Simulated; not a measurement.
**TiB: under pressure**

The task, for TiB: put it under pressure.

Method: DFT PBEsol, scalar-relativistic, plane waves, PAW.

3 further runs of the same task are left out: 3 set aside as unsound or not needed. Runs told in other sessions of the task aren't counted.

## 1. The starting structure

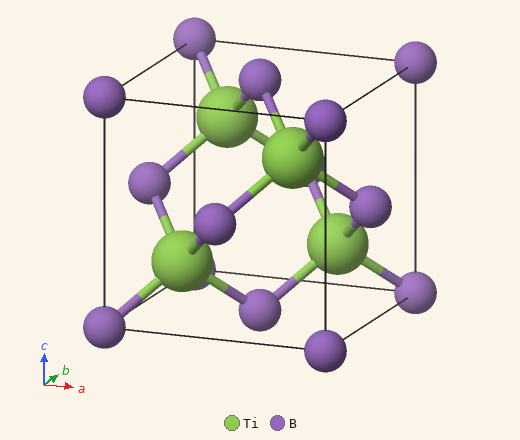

The starting structure, seen slightly off an axis (titanium green, boron purple). Atoms on the faces are drawn again on the opposite ones. The cell drawn here is the conventional one.

As a file:

```xyz
2
Lattice="0.0000 2.4568 2.4568 2.4568 0.0000 2.4568 2.4568 2.4568 0.0000" Properties=species:S:1:pos:R:3 pbc="T T T"
Ti    3.6852    3.6852    3.6852
B     0.0000    0.0000    0.0000
```

This cell was relaxed beforehand with the same method: volume 14.83 Å³/atom, gap on the mesh none (metal).

## 2. The cell under 5 GPa

What is minimised here is the enthalpy; the energy can go up as the cell is squeezed.

File input.yaml:

```yaml
crystal:
  lattice:
    - [0.0, 2.4568284199, 2.4568284199]
    - [2.4568284199, 0.0, 2.4568284199]
    - [2.4568284199, 2.4568284199, 0.0]
  atoms:
    - { symbol: Ti, position: [0.75, 0.75, 0.75] }
    - { symbol: B, position: [0.0, 0.0, 0.0] }
basis:
  ecutwfc: 420
kpoints:
  mp_grid: { grid: [14, 14, 14] }
hamiltonian:
  xc: pbesol
scf:
  occupations: { method: fermi_dirac, width: 0.15 }
output:
  forces: true
  stress: true
  eigenvalues: true
relax:
  adjacent_minimum: "off"
  f_tol: 0.001
  max_steps: 60
  cell: { stress_tol: 0.02, p_target: 5.0 }
```

Run with:

```
$ dft run input.yaml --threads 1 --pin off --max-ram 3072MiB --backend cpu --events-out ev --progress --plain --runs-dir out
```

Output:

```text
Warning: RAYON_NUM_THREADS=1 ignored (pool sized by the plan → 1); use --threads N
band count auto-derived: 13 (N_el = 15.0; filled up to band 8; 12 by the electrons, moments and atoms)
Engine: dft, aarch64-unknown-linux-gnu
Pseudopotentials: kind: paw
Pseudopotential: Ti, paw, valence charge 12, recommended cutoff 420 eV (normal), Ti.paw
Pseudopotential: B, paw, valence charge 3, recommended cutoff 420 eV (normal), B.paw
Functional definition: PBEsol
  exchange = pbesol_x
  correlation = pbesol_c
Crystal: 2 atoms, lattice volume = 29.659 Å³
Basis set: ecut = 420 eV, 561 PW (Γ), exchange–correlation on 48×48×48 points (8 copies of the dense FFT grid, shifted against one another)
Bands: 13, of which v1, the nominal top of the filled ones, is band 8 counted from 1 (7 counted from 0)
Symmetry: 24 space group operations
Space group: F-43m (ITA 216), of the structure as read, at distance tolerance 3.1e-5 Å
k-points: 104 of 2744 (time reversal used)
Non-local potential: Ti, projectors of the file, l = 0: 3, l = 1: 2, l = 2: 3, l = 3: 1
Non-local potential: B, projectors of the file, l = 0: 2, l = 1: 2, l = 2: 1
PAW form: soft (Blöchl's): semilocal exchange-correlation on the pseudo side does not see the compensation charge
PAW frozen core: Ti, regenerated for the run's functional, and the local potential with it (the file was generated under x = pbe(κ = 0.804, μ = 0.2195149727645171), c = pbe(β = 0.06672455060314922))
PAW frozen core: B, regenerated for the run's functional, and the local potential with it (the file was generated under x = pbe(κ = 0.804, μ = 0.2195149727645171), c = pbe(β = 0.06672455060314922))
PAW one-centre angular grid: Ti, 590 points (default); XC on 64 Gauss nodes
PAW one-centre angular grid: B, 110 points (default); XC on 64 Gauss nodes
Initial density: superposition of atomic densities (neutral atoms: chi_scale 0, normalization atom), corrected by the library's trained network
Initial wavefunctions: pseudopotential atomic-orbital guess
Functional: x = pbesol(κ = 0.804, μ = 0.12345679012345678), c = pbesol(β = 0.046)
SCF iter   1: F=—  HF=-2625.087226 eV  |F-HF|=—  |Δ(HF+E_count)|=         —  Δρ=5.74e-3  dr2=1.07e-2  ethr=1.77e-3  ⟨swp⟩=4.8  Hψ=6524  notcnv=0
preconditioner: auto → none  [metal: Δε(μ)=0.019 eV  Ē_g=6.173 eV  σ=0.150 eV  W_gap=0.03  n_scr=8 (ndim 8)  ℏωp=18.0 eV  f_vac=0.000  D(μ)=1.75/eV (n_scr^D=14)  sad-step TF]
SCF iter   2: F=—  HF=-2625.084920 eV  |F-HF|=—  |Δ(HF+E_count)|=   2.31e-3  Δρ=3.49e-3  dr2=4.76e-3  ethr=7.15e-5  ⟨swp⟩=1.0  Hψ=2184  notcnv=0
SCF iter   3: F=—  HF=-2625.083598 eV  |F-HF|=—  |Δ(HF+E_count)|=   1.32e-3  Δρ=4.13e-4  dr2=6.48e-5  ethr=3.18e-5  ⟨swp⟩=2.0  Hψ=1714  notcnv=0
SCF iter   4: F=—  HF=-2625.083590 eV  |F-HF|=—  |Δ(HF+E_count)|=   8.09e-6  Δρ=6.64e-5  dr2=1.52e-6  ethr=4.32e-7  ⟨swp⟩=1.9  Hψ=1680  notcnv=0
iter 5 did not close the SCF: its close was put off for the readings that it lacked (scf_convergence_deferred on its scf_iter line)
SCF iter   5: F=-2625.083590 eV  HF=-2625.083590 eV  |F-HF|=8.94e-10  |Δ(HF+E_count)|=   5.30e-8  Δρ=3.74e-6  dr2=2.89e-9  ethr=1.01e-8  ⟨swp⟩=2.0  Hψ=1570  notcnv=0
SCF iter   6: F=-2625.083590 eV  HF=-2625.083590 eV  |F-HF|=2.14e-11  |Δ(HF+E_count)|=   1.61e-9  Δρ=5.93e-7  dr2=6.66e-11  ethr=1.93e-11  ⟨swp⟩=1.8  Hψ=3989  notcnv=0
SCF 1 converged in 6 iterations: F = -2625.083590 eV  dr2 = 6.66e-11
relax step   1: F+E_penalty+E_count = -2625.08358951 eV  Δ(F+E_penalty+E_count) = +0.000e0 eV  max|allowed force component| = 3.516e-16 eV/Å  Δτ_max = 0.0000 Å  P = +0.003 GPa  Ω = 29.659 Å³  (6 SCF iters, dr2 threshold 1.00e-7 eV, accepted)
Crystal: 2 atoms, lattice volume = 28.669 Å³
Basis set: ecut = 420 eV, 537 PW (Γ), exchange–correlation on 48×48×48 points (8 copies of the dense FFT grid, shifted against one another)
Initial density: handed on by an earlier stage of this run
Initial wavefunctions: those handed on with the density
iter 1 solved again at ethr=6.16e-5 eV; its pass at ethr=3.10e-3 eV (dr2=9.23e-3 eV) is discarded
SCF iter   1: F=—  HF=-2625.074431 eV  |F-HF|=—  |Δ(HF+E_count)|=         —  Δρ=4.52e-3  dr2=8.67e-3  ethr=6.16e-5  ⟨swp⟩=1.0  Hψ=8311  notcnv=0
preconditioner: auto → none  [metal: Δε(μ)=0.037 eV  Ē_g=6.370 eV  σ=0.150 eV  W_gap=0.06  n_scr=8 (ndim 8)  ℏωp=18.3 eV  f_vac=0.000  D(μ)=1.67/eV (n_scr^D=14)]
SCF iter   2: F=—  HF=-2625.072740 eV  |F-HF|=—  |Δ(HF+E_count)|=   1.69e-3  Δρ=1.98e-3  dr2=1.56e-3  ethr=5.78e-5  ⟨swp⟩=1.0  Hψ=1355  notcnv=0
SCF iter   3: F=—  HF=-2625.072405 eV  |F-HF|=—  |Δ(HF+E_count)|=   3.36e-4  Δρ=2.84e-4  dr2=2.64e-5  ethr=1.04e-5  ⟨swp⟩=1.8  Hψ=1597  notcnv=0
SCF iter   4: F=—  HF=-2625.072398 eV  |F-HF|=—  |Δ(HF+E_count)|=   6.35e-6  Δρ=4.00e-5  dr2=2.92e-7  ethr=1.76e-7  ⟨swp⟩=2.1  Hψ=1605  notcnv=0
iter 5 did not close the SCF: its close was put off for the readings that it lacked (scf_convergence_deferred on its scf_iter line)
SCF iter   5: F=-2625.072398 eV  HF=-2625.072398 eV  |F-HF|=8.49e-10  |Δ(HF+E_count)|=   1.25e-7  Δρ=2.90e-6  dr2=8.35e-10  ethr=1.95e-9  ⟨swp⟩=2.2  Hψ=1811  notcnv=0
SCF iter   6: F=-2625.072398 eV  HF=-2625.072398 eV  |F-HF|=3.64e-12  |Δ(HF+E_count)|=   1.24e-9  Δρ=1.92e-7  dr2=9.06e-12  ethr=5.57e-12  ⟨swp⟩=1.0  Hψ=3707  notcnv=0
SCF 2 converged in 6 iterations: F = -2625.072398 eV  dr2 = 9.06e-12
relax step   2: F+E_penalty+E_count = -2625.07239833 eV  Δ(F+E_penalty+E_count) = +1.119e-2 eV  max|allowed force component| = 2.857e-16 eV/Å  Δτ_max = 0.0000 Å  P = +3.851 GPa  Ω = 28.669 Å³  energy of the carried Pulay correction = +4.140e-4 eV  (6 SCF iters, dr2 threshold 2.00e-7 eV, accepted)
Crystal: 2 atoms, lattice volume = 28.386 Å³
iter 1 solved again at ethr=4.88e-6 eV; its pass at ethr=3.10e-3 eV (dr2=7.32e-4 eV) is discarded
SCF iter   1: F=—  HF=-2625.064833 eV  |F-HF|=—  |Δ(HF+E_count)|=         —  Δρ=1.32e-3  dr2=7.33e-4  ethr=4.88e-6  ⟨swp⟩=1.0  Hψ=7376  notcnv=0
preconditioner: auto → none  [metal: Δε(μ)=0.021 eV  Ē_g=6.407 eV  σ=0.150 eV  W_gap=0.04  n_scr=8 (ndim 8)  ℏωp=18.4 eV  f_vac=0.000  D(μ)=1.65/eV (n_scr^D=14)]
SCF iter   2: F=—  HF=-2625.064691 eV  |F-HF|=—  |Δ(HF+E_count)|=   1.43e-4  Δρ=5.92e-4  dr2=1.37e-4  ethr=4.88e-6  ⟨swp⟩=1.0  Hψ=1355  notcnv=0
SCF iter   3: F=—  HF=-2625.064660 eV  |F-HF|=—  |Δ(HF+E_count)|=   3.04e-5  Δρ=7.70e-5  dr2=1.82e-6  ethr=9.12e-7  ⟨swp⟩=1.9  Hψ=1615  notcnv=0
iter 4 did not close the SCF: its close was put off for the readings that it lacked (scf_convergence_deferred on its scf_iter line)
SCF iter   4: F=-2625.064660 eV  HF=-2625.064660 eV  |F-HF|=1.67e-9  |Δ(HF+E_count)|=   1.46e-7  Δρ=1.22e-5  dr2=2.73e-8  ethr=1.21e-8  ⟨swp⟩=1.9  Hψ=1654  notcnv=0
iter 5 did not close the SCF: its close was put off for the readings that it lacked (scf_convergence_deferred on its scf_iter line)
SCF iter   5: F=-2625.064660 eV  HF=-2625.064660 eV  |F-HF|=8.64e-11  |Δ(HF+E_count)|=   9.48e-9  Δρ=8.42e-7  dr2=6.62e-11  ethr=1.82e-10  ⟨swp⟩=2.0  Hψ=1801  notcnv=0
SCF iter   6: F=-2625.064660 eV  HF=-2625.064660 eV  |F-HF|=0.00e0  |Δ(HF+E_count)|=  1.16e-10  Δρ=5.01e-8  dr2=3.37e-13  ethr=1.00e-12  ⟨swp⟩=1.0  Hψ=3690  notcnv=0
SCF 3 converged in 6 iterations: F = -2625.064660 eV  dr2 = 3.37e-13
relax step   3: F+E_penalty+E_count = -2625.06466004 eV  Δ(F+E_penalty+E_count) = +7.738e-3 eV  max|allowed force component| = 2.533e-16 eV/Å  Δτ_max = 0.0000 Å  P = +5.064 GPa  Ω = 28.386 Å³  energy of the carried Pulay correction = +5.348e-4 eV  (6 SCF iters, dr2 threshold 2.00e-7 eV, accepted)
Crystal: 2 atoms, lattice volume = 28.400 Å³
iter 1 solved again at ethr=1.26e-8 eV; its pass at ethr=3.10e-3 eV (dr2=1.89e-6 eV) is discarded
SCF iter   1: F=—  HF=-2625.065109 eV  |F-HF|=—  |Δ(HF+E_count)|=         —  Δρ=6.77e-5  dr2=1.93e-6  ethr=1.26e-8  ⟨swp⟩=1.2  Hψ=7016  notcnv=0
preconditioner: auto → none  [metal: Δε(μ)=0.021 eV  Ē_g=6.397 eV  σ=0.150 eV  W_gap=0.04  n_scr=8 (ndim 8)  ℏωp=18.4 eV  f_vac=0.000  D(μ)=1.65/eV (n_scr^D=14)]
SCF iter   2: F=—  HF=-2625.065106 eV  |F-HF|=—  |Δ(HF+E_count)|=   2.31e-6  Δρ=3.03e-5  dr2=3.59e-7  ethr=1.26e-8  ⟨swp⟩=1.0  Hψ=1365  notcnv=0
iter 3 did not close the SCF: its close was put off for the readings that it lacked (scf_convergence_deferred on its scf_iter line)
SCF iter   3: F=-2625.065106 eV  HF=-2625.065106 eV  |F-HF|=3.08e-9  |Δ(HF+E_count)|=   7.57e-8  Δρ=4.00e-6  dr2=4.93e-9  ethr=2.39e-9  ⟨swp⟩=1.9  Hψ=1611  notcnv=0
iter 4 did not close the SCF: its close was put off for the readings that it lacked (scf_convergence_deferred on its scf_iter line)
SCF iter   4: F=-2625.065106 eV  HF=-2625.065106 eV  |F-HF|=5.46e-12  |Δ(HF+E_count)|=  4.64e-10  Δρ=6.20e-7  dr2=7.12e-11  ethr=3.29e-11  ⟨swp⟩=2.0  Hψ=1659  notcnv=0
iter 5 did not close the SCF: its close was put off for the readings that it lacked (scf_convergence_deferred on its scf_iter line)
SCF iter   5: F=-2625.065106 eV  HF=-2625.065106 eV  |F-HF|=4.55e-13  |Δ(HF+E_count)|=  2.41e-11  Δρ=4.30e-8  dr2=1.70e-13  ethr=1.00e-12  ⟨swp⟩=1.3  Hψ=1459  notcnv=0
SCF iter   6: F=-2625.065106 eV  HF=-2625.065106 eV  |F-HF|=4.55e-13  |Δ(HF+E_count)|=  4.55e-13  Δρ=3.33e-9  dr2=1.36e-15  ethr=1.00e-12  ⟨swp⟩=1.0  Hψ=3120  notcnv=0
SCF 4 converged in 6 iterations: F = -2625.065106 eV  dr2 = 1.36e-15
relax step   4: F+E_penalty+E_count = -2625.06510621 eV  Δ(F+E_penalty+E_count) = -4.462e-4 eV  max|allowed force component| = 2.082e-16 eV/Å  Δτ_max = 0.0000 Å  P = +5.001 GPa  Ω = 28.400 Å³  energy of the carried Pulay correction = +5.286e-4 eV  (6 SCF iters, dr2 threshold 1.02e-8 eV, accepted)
Initial wavefunctions: pseudopotential atomic-orbital guess (no wavefunctions were taken with the density)
iter 1 solved again at ethr=1.52e-8 eV; its pass at ethr=3.10e-3 eV (dr2=2.28e-6 eV) is discarded
SCF iter   1: F=—  HF=-2625.064654 eV  |F-HF|=—  |Δ(HF+E_count)|=         —  Δρ=5.11e-5  dr2=9.08e-8  ethr=1.52e-8  ⟨swp⟩=2.6  Hψ=10141  notcnv=0
preconditioner: auto → none  [metal: Δε(μ)=0.021 eV  Ē_g=6.398 eV  σ=0.150 eV  W_gap=0.04  n_scr=8 (ndim 8)  ℏωp=18.4 eV  f_vac=0.000  D(μ)=1.65/eV (n_scr^D=14)]
SCF iter   2: F=—  HF=-2625.064653 eV  |F-HF|=—  |Δ(HF+E_count)|=   2.70e-7  Δρ=2.56e-5  dr2=1.96e-8  ethr=6.05e-10  ⟨swp⟩=2.0  Hψ=1722  notcnv=0
SCF iter   3: F=—  HF=-2625.064653 eV  |F-HF|=—  |Δ(HF+E_count)|=   9.20e-8  Δρ=1.68e-6  dr2=1.21e-10  ethr=1.31e-10  ⟨swp⟩=2.0  Hψ=1725  notcnv=0
iter 4 did not close the SCF: its close was put off for the readings that it lacked (scf_convergence_deferred on its scf_iter line)
SCF iter   4: F=-2625.064653 eV  HF=-2625.064653 eV  |F-HF|=4.55e-13  |Δ(HF+E_count)|=  4.06e-10  Δρ=6.84e-8  dr2=4.98e-13  ethr=1.00e-12  ⟨swp⟩=2.8  Hψ=2247  notcnv=0
iter 5 did not close the SCF: its close was put off for the readings that it lacked (scf_convergence_deferred on its scf_iter line)
SCF iter   5: F=-2625.064653 eV  HF=-2625.064653 eV  |F-HF|=9.09e-13  |Δ(HF+E_count)|=    0.00e0  Δρ=1.18e-8  dr2=2.08e-14  ethr=1.00e-12  ⟨swp⟩=1.0  Hψ=1352  notcnv=0
iter 6 did not close the SCF: its close was put off for the readings that it lacked (scf_convergence_deferred on its scf_iter line)
SCF iter   6: F=-2625.064653 eV  HF=-2625.064653 eV  |F-HF|=0.00e0  |Δ(HF+E_count)|=  4.55e-13  Δρ=1.18e-9  dr2=1.51e-16  ethr=1.00e-12  ⟨swp⟩=1.0  Hψ=1352  notcnv=0
iter 7 did not close the SCF: its close was put off for the readings that it lacked (scf_convergence_deferred on its scf_iter line)
SCF iter   7: F=-2625.064653 eV  HF=-2625.064653 eV  |F-HF|=9.09e-13  |Δ(HF+E_count)|=    0.00e0  Δρ=2.02e-10  dr2=1.32e-17  ethr=1.00e-12  ⟨swp⟩=1.0  Hψ=1352  notcnv=0
SCF iter   8: F=-2625.064653 eV  HF=-2625.064653 eV  |F-HF|=4.55e-13  |Δ(HF+E_count)|=  4.55e-13  Δρ=3.65e-11  dr2=5.22e-19  ethr=1.00e-12  ⟨swp⟩=1.2  Hψ=3142  notcnv=0
SCF 5 converged in 8 iterations: F = -2625.064653 eV  dr2 = 5.22e-19
relax step   5: F+E_penalty+E_count = -2625.06465333 eV  Δ(F+E_penalty+E_count) = +4.529e-4 eV  max|allowed force component| = 2.452e-16 eV/Å  Δτ_max = 0.0000 Å  P = +4.983 GPa  Ω = 28.400 Å³  stress off target by 1.73e-2 GPa  SCF on the basis re-selected at this cell (its energy is not comparable with the rows above)  (8 SCF iters)
basis re-selected at this cell: Δ(F+E_penalty+E_count) = +4.529e-4 eV, ΔP = -0.018 GPa vs the last step (what re-selecting the basis moved, of the pressure what is left beyond the Pulay correction that the steps carried, after the strain that the cell walked since its last selection, with what the two solves' SCF thresholds leave and, on support functions, any second-order correction that the steps lacked; it is no measure of the basis error at this ecutwfc). This SCF's stress stands 1.73e-2 GPa from its target on what of the cell is left free (relax.cell.stress_tol is 2.00e-2 GPa) and its largest allowed force component is 2.45e-16 eV/Å (relax.f_tol is 1.00e-3 eV/Å): within both
SCF converged after 8 iterations
Free energy (F): -2625.064653 eV
Harris-Foulkes:  -2625.064653 eV  (|F-HF|=4.55e-13)
Internal energy: -2624.940400 eV  (E = F + TS)
E sigma→0 (E₀):  -2625.002527 eV
Entropy (-TS):   -0.124253 eV (-62.127 meV/atom)
Fermi energy:    8.988200 eV
--- Per-component energies (eV) ---
  E_band       = -186.747896
  E_kinetic    = 319.544097
  E_local      = -1029.080931  (includes V_loc(G=0)·N_el)
  E_nonlocal   = 23.393239
  E_hartree    = 415.738825
  E_xc         = -127.655541
  E_vxc        = -158.242747  (∫ρ·V_xc dr)
  E_paw        = -1098.375413  (= ΣΔE_a)
  E_vpaw       = -173.839302  (= ΣTr[D̂ρ^β])
  E_aug_tail   = 0.000099  (compensation charges beyond the density's cutoff)
  E_ewald      = -1128.658869
  E_core_change = 0.154095  (= ΣΔE_core)
  E_smearing   = -0.124253  (= −TS)
  E_closure    = 0.000000  (closes the sum)
  Σ components = -2625.064653   (vs F -2625.064653, Δ=0.00e0)
--- Forces (eV/Å), atoms counted from 1 ---
  atom   1  Ti     0.00000000    -0.00000000     0.00000000
  atom   2  B     -0.00000000     0.00000000     0.00000000
  max |Σ_I F_I| component: 3.98e-16 eV/Å
--- Stress (GPa, compression-positive) ---
        4.982651      -0.000000      -0.000000
       -0.000000       4.982651      -0.000000
       -0.000000      -0.000000       4.982651
  P = ⅓ Tr σ = 4.9827 GPa (49.827 kbar)
--- Band table (eV; the first three rows and the last of 104) ---
  k-point 0: bands = ["-46.7427", "-23.0758", "-23.0758", "-23.0758", "1.0405", "7.8882", "7.8882", "7.8882", "11.2417", "11.2417", "17.5770", "17.9699", "17.9699"]
  k-point 1: bands = ["-46.7419", "-23.0843", "-23.0771", "-23.0771", "1.1317", "7.8174", "7.9256", "7.9256", "11.2138", "11.2138", "17.5336", "17.8970", "17.9105"]
  k-point 2: bands = ["-46.7394", "-23.1081", "-23.0807", "-23.0807", "1.3977", "7.6262", "8.0254", "8.0254", "11.1559", "11.1559", "16.8103", "17.7196", "17.7196"]
  k-point 103: bands = ["-46.7191", "-23.2017", "-23.1761", "-23.1432", "4.3587", "6.7365", "8.6734", "9.3702", "10.0207", "11.4481", "12.5043", "13.4532", "14.5904"]
--- Relaxed structure (4 steps of the walk, 4 accepted, 1 SCFs on fresh bases) ---
  F+E_penalty+E_count = -2625.06465333 eV   max|allowed force component| = 2.452e-16 eV/Å   (the final SCF, on the basis selected at the relaxed cell)
  cell:  # Å, volume = 28.4005 Å³
    - [-1.0063360272090797e-33, 2.421578937396157, 2.421578937396157]
    - [2.421578937396157, -1.0190744375696014e-33, 2.421578937396157]
    - [2.421578937396157, 2.421578937396157, 4.318327765853723e-33]
  atoms:
    - { symbol: Ti, position: [0.7500000000000001, 0.7500000000000001, 0.7500000000000001] }
    - { symbol: B, position: [5.0300828402936556e-34, -2.221075539869926e-34, -8.753650657134414e-34] }
```

Run time: 18 s. Hardware: 1 thread of Arm Neoverse V2, shared host; peak memory 0.34 GiB.

Step by step:

```csv
step,energy from step 1 (eV/cell),largest force component (eV/Å),pressure (GPa),volume (Å³)
1,0.0000,0.0000,0.00,29.66
2,0.0112,0.0000,3.85,28.67
3,0.0189,0.0000,5.06,28.39
4,0.0185,0.0000,5.00,28.40
5,0.0189,0.0000,4.98,28.40
```

Step 1 is the start. Step 5 repeats the geometry before it on a plane-wave basis chosen anew for that cell, so its energy need not be comparable with the rows above.

Lengths and angles in the start's conventional setting:

«Before» is this run's own start.

|  | before | after | change |
| --- | --- | --- | --- |
| a (Å) | 4.914 | 4.843 | -1.4 % |
| b (Å) | 4.914 | 4.843 | -1.4 % |
| c (Å) | 4.914 | 4.843 | -1.4 % |
| volume (Å³/atom) | 14.83 | 14.20 | -4.2 % |
| shortest distance (Å) | 2.128 | 2.097 | -1.4 % |
| space group (0.01 Å) | F-43m | F-43m | same |

The run keeps the 24 symmetry operations of the start, so it could not have lowered the symmetry.

(Continued in part 2 of 4.)
